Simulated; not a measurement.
**F2HHfIO: a spread of methods and bases**

How do the results and run time of F2HHfIO respond when the settings are drawn wide?

Method: the settings change from run to run; program: unnamed code, Gaussian basis.

### Step 1. The geometry

The geometry comes from an earlier relaxation with PBE0-D4 in a triple-zeta def2 set; it is a stationary point. Hf, I take a core potential in def2 sets; no spin-orbit term is included.

SMILES `[OH][Hf]([F])([F])[I]`, 6 atoms, charge 0, spin multiplicity 1.

Atoms are counted from 1 here; the program's logs count them from 0.

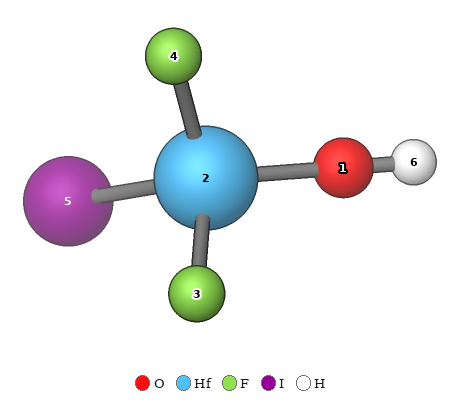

The structure; oxygen red, hafnium blue, fluorine green, iodine purple, hydrogen white; atoms are numbered from 1 in the order of the file.

### Step 2. wB97X/x2c-TZVPPall

Contents of in.yaml:

```yaml
crystal:
  periodic: [false, false, false]
  atoms:
    - {symbol: O, position_ang: [-0.944536, 0.974092, 0.533626]}
    - {symbol: Hf, position_ang: [0.292067, -0.340743, -0.027557]}
    - {symbol: F, position_ang: [1.928700, -0.097272, 0.899920]}
    - {symbol: F, position_ang: [-0.380052, -2.059635, 0.410248]}
    - {symbol: I, position_ang: [0.710377, -0.162006, -2.716705]}
    - {symbol: H, position_ang: [-1.564457, 1.621564, 0.854369]}
basis:
  gaussian: {orbitals: x2c-TZVPPall}
hamiltonian: {xc: {name: wB97X}}
output: {forces: true}
```

On the command line:

```bash
dft run in.yaml --threads 4 --pin off --events-out ev --progress --plain --max-ram 10444MiB
```

Log, cut to the lines that bear on the results:

```text
Functional definition: wB97X
  name "wB97X"
  cite "Chai & Head-Gordon, J. Chem. Phys. 128, 084106 (2008) doi:10.1063/1.2834918"
  cite "Becke, J. Chem. Phys. 107, 8554 (1997) doi:10.1063/1.475007"
[...]
  # The coefficients of nought are those of the uniform gas.
[...]
      + exact_x_lr(omega)
[...]
      + integral(e_c_pw_opposite_spin*poly(b97_u_opposite, 1, cos1, cos2, cos3, cos4))
1979 factors; their error is unknown
289 factors; integrals over basis functions are off by at most 1.2e-5 eV
[...]
mean field -611530.80086420 eV, -22473.3424212947 hartree, gradient 2.6e-5 eV, S^2 0.000000; 0 other end points of the search recorded, 0 dependent functions left out
[...]
reference -611530.80080224 eV, -22473.3424190179 hartree; 76, 76 occupied and 188, 188 virtual orbitals, 1979 factors
Total energy: -611530.80080224 eV, -22473.3424190179 hartree
Relativity: scalar
Atom 0 at    -0.944536     0.974092     0.533626 Å, force    -0.006213    -0.001812     0.034449 eV/Å
Atom 1 at     0.292067    -0.340743    -0.027557 Å, force    -0.037516     0.057804    -0.054439 eV/Å
Atom 2 at     1.928700    -0.097272     0.899920 Å, force    -0.083669    -0.020441    -0.027635 eV/Å
Atom 3 at    -0.380052    -2.059635     0.410248 Å, force     0.037352     0.082211    -0.001999 eV/Å
Atom 4 at     0.710377    -0.162006    -2.716705 Å, force    -0.010014    -0.013339     0.100690 eV/Å
Atom 5 at    -1.564457     1.621564     0.854369 Å, force     0.100060    -0.104422    -0.051066 eV/Å
Dipole moment:    -0.373721     0.389288     0.199278 e Å
```

Run time: 8 s. Hardware: 4 threads of AMD EPYC 9R45, shared host; peak memory 1.7 GiB.

Largest force 0.153 eV/Å, dipole 2.76 D.

### Step 3. wB97X-V/def2-TZVP

This run has atoms shaken by 0.08 Å.

Contents of in.yaml:

```yaml
crystal:
  periodic: [false, false, false]
  atoms:
    - {symbol: O, position_ang: [-1.002536, 0.841224, 0.500154]}
    - {symbol: Hf, position_ang: [0.219976, -0.239854, -0.031865]}
    - {symbol: F, position_ang: [1.979953, -0.137723, 0.814718]}
    - {symbol: F, position_ang: [-0.336378, -2.035324, 0.334953]}
    - {symbol: I, position_ang: [0.683395, -0.170689, -2.752934]}
    - {symbol: H, position_ang: [-1.472633, 1.584833, 0.877696]}
basis:
  gaussian: {orbitals: def2-TZVP}
hamiltonian: {xc: {name: wB97X-V}}
output: {forces: true}
```

Same command.

Log, cut to the lines that bear on the results:

```text
Functional definition: wB97X-V
  name "wB97X-V"
  cite "Mardirossian & Head-Gordon, Phys. Chem. Chem. Phys. 16, 9904 (2014) doi:10.1039/C3CP54374A"
  cite "Becke, J. Chem. Phys. 107, 8554 (1997) doi:10.1063/1.475007"
  cite "Vydrov & Van Voorhis, J. Chem. Phys. 133, 244103 (2010) doi:10.1063/1.3521275"
[...]
      + integral(e_c_pw_opposite_spin*poly(b97_u_opposite, cos0, cos1)) + vv10(b, c)
1254 factors; their error is unknown
253 factors; integrals over basis functions are off by at most 4.8e-5 eV
[...]
mean field -16912.56231345 eV, -621.5252012728 hartree, gradient 5.2e-5 eV, S^2 0.000000; 0 other end points of the search recorded, 0 dependent functions left out
[...]
reference -16912.56231136 eV, -621.5252011962 hartree; 32, 32 occupied and 157, 157 virtual orbitals, 1254 factors
Total energy: -16912.56231136 eV, -621.5252011962 hartree
Atom 0 at    -1.002536     0.841224     0.500154 Å, force    -5.765701     5.787558     2.878571 eV/Å
Atom 1 at     0.219976    -0.239854    -0.031865 Å, force     7.338957    -6.567859    -2.924679 eV/Å
Atom 2 at     1.979953    -0.137723     0.814718 Å, force    -0.991271     0.339087    -0.177735 eV/Å
Atom 3 at    -0.336378    -2.035324     0.334953 Å, force    -0.178895     0.328992     0.070814 eV/Å
Atom 4 at     0.683395    -0.170689    -2.752934 Å, force    -0.164123     0.181331     0.179622 eV/Å
Atom 5 at    -1.472633     1.584833     0.877696 Å, force    -0.238966    -0.069109    -0.026593 eV/Å
Dipole moment:    -0.603091     0.730921     0.448510 e Å
```

It took 3.1 s on 4 threads of AMD EPYC 9R45, shared host; peak memory 0.66 GiB.

Largest force 10.274 eV/Å, dipole 5.04 D.

### Step 4. PBE0-DH/ANO-RCC-VTZP

Set apart from the defaults: atoms shaken by 0.08 Å, a point charge of 2.00 e beside it.

Contents of in.yaml:

```yaml
crystal:
  periodic: [false, false, false]
  atoms:
    - {symbol: O, position_ang: [-0.925782, 1.054511, 0.473609]}
    - {symbol: Hf, position_ang: [0.194252, -0.288893, 0.200092]}
    - {symbol: F, position_ang: [2.023819, -0.171270, 0.933653]}
    - {symbol: F, position_ang: [-0.259718, -2.016743, 0.448540]}
    - {symbol: I, position_ang: [0.624349, -0.206706, -2.649978]}
    - {symbol: H, position_ang: [-1.719857, 1.545556, 0.846284]}
basis:
  gaussian: {orbitals: ANO-RCC-VTZP, point_charges: [{charge: 2.00, position_ang: [5.825, -0.540, -0.786]}]}
hamiltonian: {xc: {name: PBE0-DH}}
```

The command is unchanged.

Log, cut to the lines that bear on the results:

```text
Functional definition: PBE0-DH
  name "PBE0-DH"
  cite "Brémond & Adamo, J. Chem. Phys. 135, 024106 (2011) doi:10.1063/1.3604569"
  cite "Perdew, Burke & Ernzerhof, Phys. Rev. Lett. 77, 3865 (1996) doi:10.1103/PhysRevLett.77.3865"
[...]
2216 factors; integrals over basis functions are off by at most 7.2e-4 eV
[...]
mean field -611438.79497693 eV, -22469.9612673014 hartree, gradient 4.2e-6 eV, S^2 0.000000; 0 other end points of the search recorded, 0 dependent functions left out
44 core orbitals not correlated: weight in the atoms' cores, before any rotation towards them, 1.000 or more for the frozen orbitals, at most 0.000 for the correlated occupied ones
reference -611438.79501400 eV, -22469.9612686636 hartree; 32, 32 occupied and 200, 200 virtual orbitals, 2216 factors
second order -85.12680313 eV of doubles, -0.00000000 eV of singles
Total energy: -611449.43586439 eV, -22470.3523127029 hartree
Relativity: scalar
```

Run time: 16 s. Hardware: 4 threads of AMD EPYC 9R45, shared host; peak memory 1.6 GiB.

### Step 5. wB97/def2-mTZVPP

Contents of in.yaml:

```yaml
crystal:
  periodic: [false, false, false]
  atoms:
    - {symbol: O, position_ang: [-0.944536, 0.974092, 0.533626]}
    - {symbol: Hf, position_ang: [0.292067, -0.340743, -0.027557]}
    - {symbol: F, position_ang: [1.928700, -0.097272, 0.899920]}
    - {symbol: F, position_ang: [-0.380052, -2.059635, 0.410248]}
    - {symbol: I, position_ang: [0.710377, -0.162006, -2.716705]}
    - {symbol: H, position_ang: [-1.564457, 1.621564, 0.854369]}
basis:
  gaussian: {orbitals: def2-mTZVPP}
hamiltonian: {xc: {name: wB97}}
output: {forces: true}
```

Launched as before.

Log, cut to the lines that bear on the results:

```text
Functional definition: wB97
  name "wB97"
  cite "Chai & Head-Gordon, J. Chem. Phys. 128, 084106 (2008) doi:10.1063/1.2834918"
  cite "Becke, J. Chem. Phys. 107, 8554 (1997) doi:10.1063/1.475007"
[...]
  # The coefficients of nought are those of the uniform gas.
[...]
      + integral(e_c_pw_opposite_spin*poly(b97_u_opposite, 1, cos1, cos2, cos3, cos4))
1154 factors; their error is unknown
462 factors; integrals over basis functions are off by at most 2.0e-5 eV
[...]
mean field -16914.07513141 eV, -621.5807963074 hartree, gradient 3.5e-5 eV, S^2 0.000000; 0 other end points of the search recorded, 0 dependent functions left out
[...]
reference -16914.07512188 eV, -621.5807959572 hartree; 32, 32 occupied and 117, 117 virtual orbitals, 1154 factors
Total energy: -16914.07512188 eV, -621.5807959572 hartree
Atom 0 at    -0.944536     0.974092     0.533626 Å, force    -0.309373     0.322926     0.166408 eV/Å
Atom 1 at     0.292067    -0.340743    -0.027557 Å, force     0.115756    -0.050658    -0.343228 eV/Å
Atom 2 at     1.928700    -0.097272     0.899920 Å, force     0.351738     0.050134     0.232289 eV/Å
Atom 3 at    -0.380052    -2.059635     0.410248 Å, force    -0.150180    -0.376754     0.125796 eV/Å
Atom 4 at     0.710377    -0.162006    -2.716705 Å, force     0.038439     0.007836    -0.212661 eV/Å
Atom 5 at    -1.564457     1.621564     0.854369 Å, force    -0.046380     0.046516     0.031396 eV/Å
Dipole moment:    -0.374434     0.381297     0.234792 e Å
```

Run time: 2.1 s. Hardware: 4 threads of AMD EPYC 9R45, shared host.

Largest force 0.477 eV/Å, dipole 2.80 D.

### Step 6. RPBE/def2-TZVPD

Edit in.yaml of step 5 so:

```diff
@@ -10,4 +10,3 @@
 basis:
-  gaussian: {orbitals: def2-mTZVPP}
-hamiltonian: {xc: {name: wB97}}
-output: {forces: true}
+  gaussian: {orbitals: def2-TZVPD}
+hamiltonian: {xc: {name: RPBE}}
```

Launched as before.

Log:

```text
Functional definition: RPBE
  name "RPBE"
  cite "Hammer, Hansen & Nørskov, Phys. Rev. B 59, 7413 (1999) doi:10.1103/PhysRevB.59.7413"
  cite "Perdew, Burke & Ernzerhof, Phys. Rev. Lett. 77, 3865 (1996) doi:10.1103/PhysRevLett.77.3865"
  parameter kappa = 0.804
  parameter beta = 0.06672455060314922
  exchange = rpbe_x(kappa = kappa, mu = beta*pi^2/3)
  correlation = pbe_c(beta = beta)
1410 factors; their error is unknown
mean field evaluation 1: about -16907.5545 eV, gradient 8.7e1 eV
mean field evaluation 2: about -16788.8059 eV, gradient 2.6e2 eV
mean field evaluation 4: about -16917.8891 eV, gradient 2.3e1 eV
mean field evaluation 8: about -16919.1170 eV, gradient 3.0e-1 eV
mean field evaluation 16: about -16919.1035 eV, gradient 1.8e-4 eV
mean field -16919.10354186 eV, -621.7655869831 hartree, gradient 4.7e-5 eV, S^2 0.000000; 0 other end points of the search recorded, 0 dependent functions left out
reference -16919.10360586 eV, -621.7655893350 hartree; 32, 32 occupied and 199, 199 virtual orbitals, 1410 factors
Total energy: -16919.10360586 eV, -621.7655893350 hartree
```

Wall time 1 s (4 threads of AMD EPYC 9R45, shared host).

### Step 7. SVWN5/ANO-RCC-VTZP

Set apart from the defaults: charge -1, multiplicity 2, the search for lower states set to off.

Edit in.yaml of step 6 so:

```diff
@@ -10,3 +10,7 @@
 basis:
-  gaussian: {orbitals: def2-TZVPD}
-hamiltonian: {xc: {name: RPBE}}
+  gaussian: {orbitals: ANO-RCC-VTZP}
+total_charge: -1
+magnetization: {spin_polarized: true, initial_magnetization: 1}
+hamiltonian: {xc: {name: SVWN5}}
+scf: {lower_state_search: off}
+output: {forces: true}
```

The command is unchanged.

Log, cut to the lines that bear on the results:

```text
Functional definition: SVWN5
  name "SVWN5"
  cite "Dirac, Proc. Camb. Phil. Soc. 26, 376 (1930) doi:10.1017/S0305004100016108"
  cite "Slater, Phys. Rev. 81, 385 (1951) doi:10.1103/PhysRev.81.385"
  cite "Vosko, Wilk & Nusair, Can. J. Phys. 58, 1200 (1980) doi:10.1139/p80-159"
[...]
2254 factors; their error is unknown
[...]
mean field -610999.53509291 eV, -22453.8187643048 hartree, gradient 2.5e-6 eV, S^2 0.750326; 0 other end points of the search recorded, 0 dependent functions left out
[...]
reference -610999.53513481 eV, -22453.8187658445 hartree; 77, 76 occupied and 199, 200 virtual orbitals, 2254 factors
Total energy: -610999.53513481 eV, -22453.8187658445 hartree
Relativity: scalar
Atom 0 at    -0.944536     0.974092     0.533626 Å, force     1.550449    -1.598561    -0.891946 eV/Å
Atom 1 at     0.292067    -0.340743    -0.027557 Å, force    -0.455386     0.281658     1.010165 eV/Å
Atom 2 at     1.928700    -0.097272     0.899920 Å, force    -0.379927    -0.077718    -0.305027 eV/Å
Atom 3 at    -0.380052    -2.059635     0.410248 Å, force     0.197790     0.414545    -0.181266 eV/Å
Atom 4 at     0.710377    -0.162006    -2.716705 Å, force     0.003182     0.025301    -0.111855 eV/Å
Atom 5 at    -1.564457     1.621564     0.854369 Å, force    -0.916109     0.954775     0.479929 eV/Å
Dipole moment:     0.482852    -0.375450    -0.770215 e Å
Checks for a lower state left out: stability, starts, cluster_reference, orbital_swaps, neighbouring_geometries, increment
```

It took 4.6 s on 4 threads of AMD EPYC 9R45, shared host; peak memory 1.1 GiB.

Largest force 2.399 eV/Å, ⟨S²⟩ 0.750.

### Step 8. PBE0/def2-TZVPP

Set apart from the defaults: multiplicity 3, atoms shaken by 0.03 Å, density fitting with def2-universal-jkfit, relativity set to none.

Contents of in.yaml:

```yaml
crystal:
  periodic: [false, false, false]
  atoms:
    - {symbol: O, position_ang: [-0.919632, 1.025096, 0.554009]}
    - {symbol: Hf, position_ang: [0.298470, -0.348891, 0.017682]}
    - {symbol: F, position_ang: [1.890159, -0.084904, 0.882049]}
    - {symbol: F, position_ang: [-0.419360, -2.088147, 0.423292]}
    - {symbol: I, position_ang: [0.651076, -0.133162, -2.751721]}
    - {symbol: H, position_ang: [-1.507741, 1.638216, 0.904921]}
basis:
  gaussian: {orbitals: def2-TZVPP, fitting: {mean_field: def2-universal-jkfit}}
magnetization: {spin_polarized: true, initial_magnetization: 2}
hamiltonian: {xc: {name: PBE0}, pseudopotentials: {relativity: none}}
```

Same command.

Log, cut to the lines that bear on the results:

```text
Functional definition: PBE0
  name "PBE0"
  cite "Adamo & Barone, J. Chem. Phys. 110, 6158 (1999) doi:10.1063/1.478522"
  cite "Perdew, Burke & Ernzerhof, Phys. Rev. Lett. 77, 3865 (1996) doi:10.1103/PhysRevLett.77.3865"
  parent pbe
[...]
694 factors; integrals over basis functions are off by at most 1.6e0 eV
[...]
mean field -16904.18004868 eV, -621.2171587242 hartree, gradient 5.7e-6 eV, S^2 2.005856; 6 other end points of the search recorded, 0 dependent functions left out
reference -16904.18008274 eV, -621.2171599758 hartree; 33, 31 occupied and 180, 182 virtual orbitals, 694 factors
Total energy: -16904.18008274 eV, -621.2171599758 hartree
```

Wall time 9.5 s (4 threads of AMD EPYC 9R45, shared host); peak memory 0.59 GiB.

⟨S²⟩ 2.006.

### Step 9. wPBEh/def2-SVP

Contents of in.yaml:

```yaml
crystal:
  periodic: [false, false, false]
  atoms:
    - {symbol: O, position_ang: [-0.944536, 0.974092, 0.533626]}
    - {symbol: Hf, position_ang: [0.292067, -0.340743, -0.027557]}
    - {symbol: F, position_ang: [1.928700, -0.097272, 0.899920]}
    - {symbol: F, position_ang: [-0.380052, -2.059635, 0.410248]}
    - {symbol: I, position_ang: [0.710377, -0.162006, -2.716705]}
    - {symbol: H, position_ang: [-1.564457, 1.621564, 0.854369]}
basis:
  gaussian: {orbitals: def2-SVP}
hamiltonian: {xc: {name: wPBEh}}
output: {forces: true}
```

The command is unchanged.

Log, cut to the lines that bear on the results:

```text
Functional definition: wPBEh
  name "wPBEh"
  cite "Heyd, Scuseria & Ernzerhof, J. Chem. Phys. 118, 8207 (2003) doi:10.1063/1.1564060"
  cite "Krukau, Vydrov, Izmaylov & Scuseria, J. Chem. Phys. 125, 224106 (2006) doi:10.1063/1.2404663"
  cite "Heyd & Scuseria, J. Chem. Phys. 120, 7274 (2004) doi:10.1063/1.1668634"
  cite "Ernzerhof & Perdew, J. Chem. Phys. 109, 3313 (1998) doi:10.1063/1.476928"
  cite "Perdew, Burke & Ernzerhof, Phys. Rev. Lett. 77, 3865 (1996) doi:10.1103/PhysRevLett.77.3865"
  parent pbe
[...]
1091 factors; integrals over basis functions are off by at most 4.4e-4 eV
86 factors; integrals over basis functions are off by at most 9.3e-7 eV
[...]
mean field -16900.45227048 eV, -621.0801654022 hartree, gradient 3.8e-5 eV, S^2 0.000000; 0 other end points of the search recorded, 0 dependent functions left out
[...]
reference -16900.45233742 eV, -621.0801678623 hartree; 32, 32 occupied and 73, 73 virtual orbitals, 1091 factors
Total energy: -16900.45233742 eV, -621.0801678623 hartree
Atom 0 at    -0.944536     0.974092     0.533626 Å, force    -0.018046     0.022862    -0.007897 eV/Å
Atom 1 at     0.292067    -0.340743    -0.027557 Å, force     0.035857     0.001685    -0.173919 eV/Å
Atom 2 at     1.928700    -0.097272     0.899920 Å, force     0.231095     0.041932     0.127742 eV/Å
Atom 3 at    -0.380052    -2.059635     0.410248 Å, force    -0.101414    -0.240890     0.057213 eV/Å
Atom 4 at     0.710377    -0.162006    -2.716705 Å, force     0.010414     0.008966    -0.085134 eV/Å
Atom 5 at    -1.564457     1.621564     0.854369 Å, force    -0.157906     0.165445     0.081995 eV/Å
Dipole moment:    -0.401136     0.405690     0.262657 e Å
```

Run time: 0.95 s. Hardware: 4 threads of AMD EPYC 9R45, shared host.

Largest force 0.268 eV/Å, dipole 3.02 D.

### Step 10. r2SCANh/def2-SVPD

Set apart from the defaults: charge -1, multiplicity 2, atoms shaken by 0.08 Å, D3(BJ) dispersion.

Contents of in.yaml:

```yaml
crystal:
  periodic: [false, false, false]
  atoms:
    - {symbol: O, position_ang: [-0.892952, 0.926949, 0.470042]}
    - {symbol: Hf, position_ang: [0.208726, -0.491117, -0.033792]}
    - {symbol: F, position_ang: [2.014850, 0.012621, 0.817273]}
    - {symbol: F, position_ang: [-0.383799, -1.963610, 0.580127]}
    - {symbol: I, position_ang: [0.555743, -0.170668, -2.809430]}
    - {symbol: H, position_ang: [-1.659390, 1.612625, 0.888570]}
basis:
  gaussian: {orbitals: def2-SVPD}
total_charge: -1
magnetization: {spin_polarized: true, initial_magnetization: 1}
hamiltonian: {xc: {name: r2SCANh}, dispersion: d3bj}
output: {forces: true}
```

Same command.

Log, cut to the lines that bear on the results:

```text
Warning: the engine holds no damping parameters fitted to this dispersion correction and functional, so the run takes those fitted to r2scanh beside the three-body term, which d3bj leaves out (hamiltonian.dispersion, under Limitations)
Functional definition: r2SCANh
  name "r2SCANh"
  cite "Bursch, Neugebauer, Ehlert & Grimme, J. Chem. Phys. 156, 134105 (2022) doi:10.1063/5.0086040"
  cite "Furness, Kaplan, Ning, Perdew & Sun, J. Phys. Chem. Lett. 11, 8208 (2020) doi:10.1021/acs.jpclett.0c02405"
  cite "Furness, Kaplan, Ning, Perdew & Sun, J. Phys. Chem. Lett. 11, 9248 (2020) doi:10.1021/acs.jpclett.0c03077"
  parent r2scan
[...]
1320 factors; their error is unknown
[...]
mean field -16905.43867377 eV, -621.2634123433 hartree, gradient 9.3e-6 eV, S^2 0.752336; 10 other end points of the search recorded, 0 dependent functions left out
[...]
reference -16905.43870528 eV, -621.2634135013 hartree; 33, 32 occupied and 114, 115 virtual orbitals, 1320 factors
Total energy: -16905.47742846 eV, -621.2648365519 hartree
Atom 0 at    -0.892952     0.926949     0.470042 Å, force    -2.904062     2.447561     1.631088 eV/Å
Atom 1 at     0.208726    -0.491117    -0.033792 Å, force     6.291351     8.593194    -3.402540 eV/Å
Atom 2 at     2.014850     0.012621     0.817273 Å, force    -1.535345    -0.639322    -0.718689 eV/Å
Atom 3 at    -0.383799    -1.963610     0.580127 Å, force    -3.752518    -8.687608     3.952191 eV/Å
Atom 4 at     0.555743    -0.170668    -2.809430 Å, force     0.006690     0.055190    -0.288850 eV/Å
Atom 5 at    -1.659390     1.612625     0.888570 Å, force     1.893884    -1.769013    -1.173200 eV/Å
Dipole moment:     0.203964    -0.492174    -0.409598 e Å
```

It took 8.5 s on 4 threads of AMD EPYC 9R45, shared host; peak memory 0.78 GiB.

Largest force 11.180 eV/Å, ⟨S²⟩ 0.752.

### Step 11. All runs side by side

```csv
level,charge,multiplicity,geometry,functions,energy (eV),time
wB97X/x2c-TZVPPall,0,1,relaxed,264,-611530.801,8 s
wB97X-V/def2-TZVP,0,1,shaken,189,-16912.562,3.1 s
PBE0-DH/ANO-RCC-VTZP,0,1,"shaken, point charge",276,-611449.436,16 s
wB97/def2-mTZVPP,0,1,relaxed,149,-16914.075,2.1 s
RPBE/def2-TZVPD,0,1,relaxed,231,-16919.104,1 s
SVWN5/ANO-RCC-VTZP,-1,2,relaxed,276,-610999.535,4.6 s
PBE0/def2-TZVPP,0,3,shaken,213,-16904.180,9.5 s
wPBEh/def2-SVP,0,1,relaxed,105,-16900.452,0.95 s
r2SCANh/def2-SVPD,-1,2,shaken,147,-16905.477,8.5 s
```

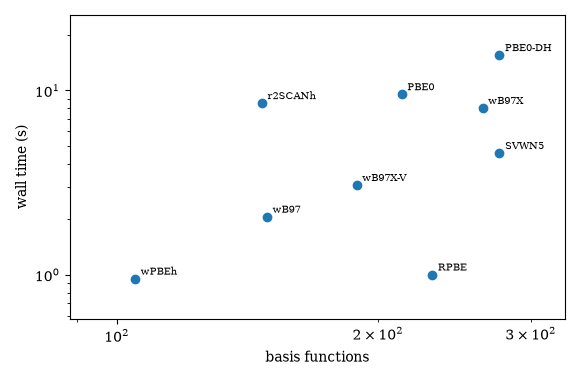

Wall time against the number of basis functions (shared host).

### Step 12. What came out

| quantity | value |
| --- | --- |
| runs | 9 |
| quickest | wPBEh/def2-SVP, 0.95 s |
| slowest | PBE0-DH/ANO-RCC-VTZP, 16 s |
| spread of total energies, same state and geometry | 594630.3 eV |
| dipole, same state and geometry | 2.76 to 3.02 D |

What this shows: Run time spans a factor of 16, from wPBEh/def2-SVP to PBE0-DH/ANO-RCC-VTZP. The jobs differ in tasks and options as well as level. Total energies at one charge and spin differ by 594630 eV between levels, so only differences within one level mean anything. Some of these runs are scalar-relativistic and others not, which shifts the totals of all-electron atoms past neon by several eV an atom and more; core potentials, where a basis has them, take the core out of the total altogether. At the PBE0-D4/def2-TZVP geometry and in the same state, the sound runs without point charges leave forces up to 0.48 eV/Å (wB97/def2-mTZVPP), against 10.3 eV/Å where the atoms were moved. At that geometry and state the dipole changes by 9 % between the lowest and highest value.
